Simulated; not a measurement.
## C3H7BSi (charge −1): single-point calculation

The run: single-point calculation of C3H7BSi, charge −1, multiplicity 2. Method and program: UKS PBE/cc-pVTZ.

Some settings of this run were made unusual or wrong on purpose. The geometry comes from this level: PBE0-D4/def2-TZVP.

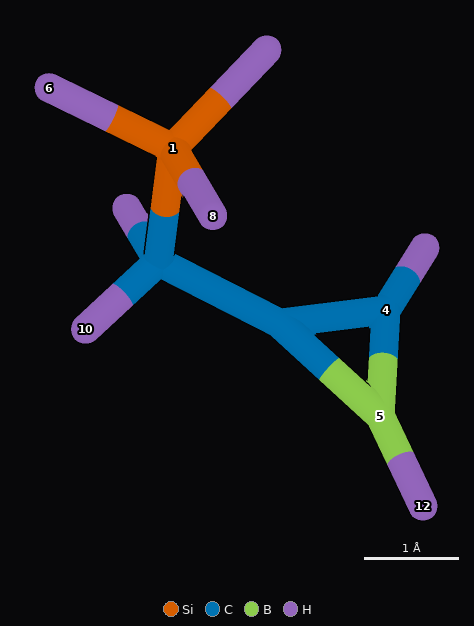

**Figure 1.** The input geometry (stick view, seen at a tilt; atoms are numbered from 1 in the order of the input). Bond lengths as drawn: B–C 1.46 to 1.47 Å, B–H 1.18 Å, C–C 1.35 to 1.46 Å, C–H 1.08 to 1.09 Å, C–Si 1.89 Å and H–Si 1.48 to 1.49 Å.

Input file
```yaml
crystal:
  periodic: [false, false, false]
  atoms:
    - {symbol: Si, position_ang: [-1.046379, 0.666829, 1.308160]}
    - {symbol: C, position_ang: [0.228103, 0.971425, -0.054809]}
    - {symbol: C, position_ang: [0.512102, -0.287233, -0.748125]}
    - {symbol: C, position_ang: [1.354171, -1.344511, -0.700178]}
    - {symbol: B, position_ang: [0.305785, -1.379850, -1.716446]}
    - {symbol: H, position_ang: [-1.347459, 1.953900, 1.988783]}
    - {symbol: H, position_ang: [-0.500709, -0.295727, 2.299280]}
    - {symbol: H, position_ang: [-2.294603, 0.114203, 0.724586]}
    - {symbol: H, position_ang: [1.120108, 1.397812, 0.415869]}
    - {symbol: H, position_ang: [-0.203374, 1.713960, -0.732114]}
    - {symbol: H, position_ang: [2.211409, -1.677510, -0.129860]}
    - {symbol: H, position_ang: [-0.262154, -1.888398, -2.621145]}
basis:
  gaussian: {orbitals: cc-pVTZ, final_grid: {core_spheres: 1, valence_spheres: 1, degree: 5}}
total_charge: -1
magnetization: {spin_polarized: true, initial_magnetization: 1}
hamiltonian: {xc: {name: PBE}}
accuracy: high
```

Hardware: 4 threads of Arm Neoverse V2, 23 GiB of memory available, shared host.

Command:
```bash
dft run in.yaml --threads 4 --pin off --events-out ev --progress --plain --max-ram 10444MiB
```

Output
```
Functional definition: PBE
  name "PBE"
  cite "Perdew, Burke & Ernzerhof, Phys. Rev. Lett. 77, 3865 (1996) doi:10.1103/PhysRevLett.77.3865"
  parent pbe
  parameter kappa = 0.804
  parameter beta = 0.06672455060314922
  exchange = pbe_x(kappa = kappa, mu = beta*pi^2/3)
  correlation = pbe_c(beta = beta)
4448 factors; integrals over basis functions are off by at most 3.5e-9 eV
mean field evaluation 1: about -11756.3505 eV, gradient 4.6e1 eV
mean field evaluation 2: about -11620.0832 eV, gradient 1.3e2 eV
mean field evaluation 4: about -11762.8718 eV, gradient 2.5e1 eV
mean field evaluation 8: about -11767.5902 eV, gradient 2.1e0 eV
mean field evaluation 16: about -11754.1060 eV, gradient 3.0e0 eV
mean field -11755.55640466 eV, -432.0087296688 hartree, gradient 2.0e-8 eV, S^2 0.763340; 0 other end points of the search recorded, 0 dependent functions left out
reference -11755.55641254 eV, -432.0087299584 hartree; 23, 22 occupied and 229, 230 virtual orbitals, 4448 factors
Total energy: -11755.55641254 eV, -432.0087299584 hartree
```

Outcome

```tsv
quantity	value
outcome	converged
total energy	−11755.5564 eV
⟨S²⟩	0.763
SCF solution under orbital rotations	stable
wall time	14 s (CPU time 54 s)
peak memory	1.7 GiB
```

Diagnosis

A setting was made wrong on purpose: grid. The program still converged, but the numbers can't be taken as results for the intended system.
